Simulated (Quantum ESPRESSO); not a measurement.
# square MgCl₂ monolayer stretched by 1 %: projected density of states

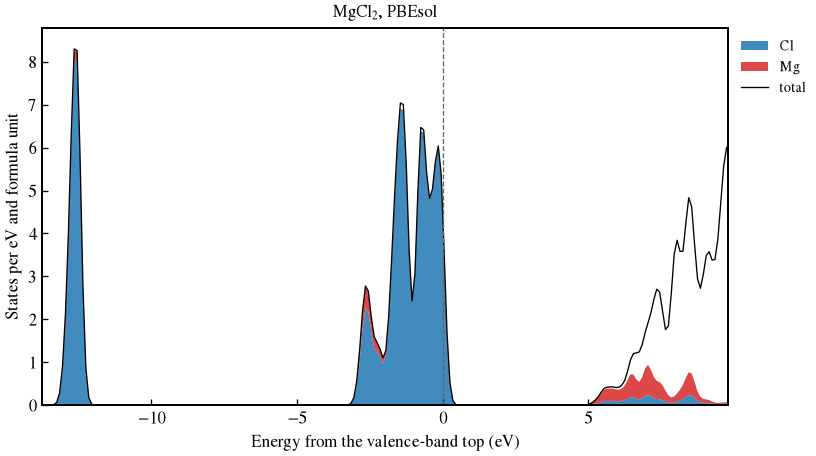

Square MgCl₂ monolayer stretched by 1 %, with a = 3.973 Å in the plane. Computed with PBEsol in Quantum ESPRESSO (a plane-wave cutoff of 544 eV and 8 × 8 × 1 k-points). The curves are smoothed (Gaussian, σ = 0.12 eV). Zero is the top of the valence band. Much of the empty weight without a curve is what the projection leaves unassigned; the run counts them as Mg 3p, though other empty shells have a part in them.

At the top of the valence band, within 1 eV of its edge, the states are Cl 3p alone. The gap is 5.3 eV wide. Two groups of filled states stand apart in the plot, 9.3 eV from each other: 12 electrons per formula unit between −3.0 and 0.0 eV (Cl 3p leads) and 4 electrons per formula unit between −13.2 and −12.3 eV (Cl 3s leads). The tallest filled peak in the plot stands near −12.7 eV and is nearly all Cl 3s (95 %).

PBEsol as a rule gives too small a gap.

Measured cost of this study's runs, whether or not they are used above (PBEsol, MgCl2, 3 atoms, k-mesh 8×8×1, cutoff 544.2 eV), all on 4 MPI ranks of Intel Xeon at 2.70GHz, shared host:

| program | run | wall time |
| --- | --- | --- |
| Quantum ESPRESSO's pw.x | SCF | 41 s |
| Quantum ESPRESSO's projwfc.x | projections | 2.2 s |

Each time is that of one step. Some steps read the files of earlier runs, which need not all be listed here.

[This study's Quantum ESPRESSO runs used version 7.5.]
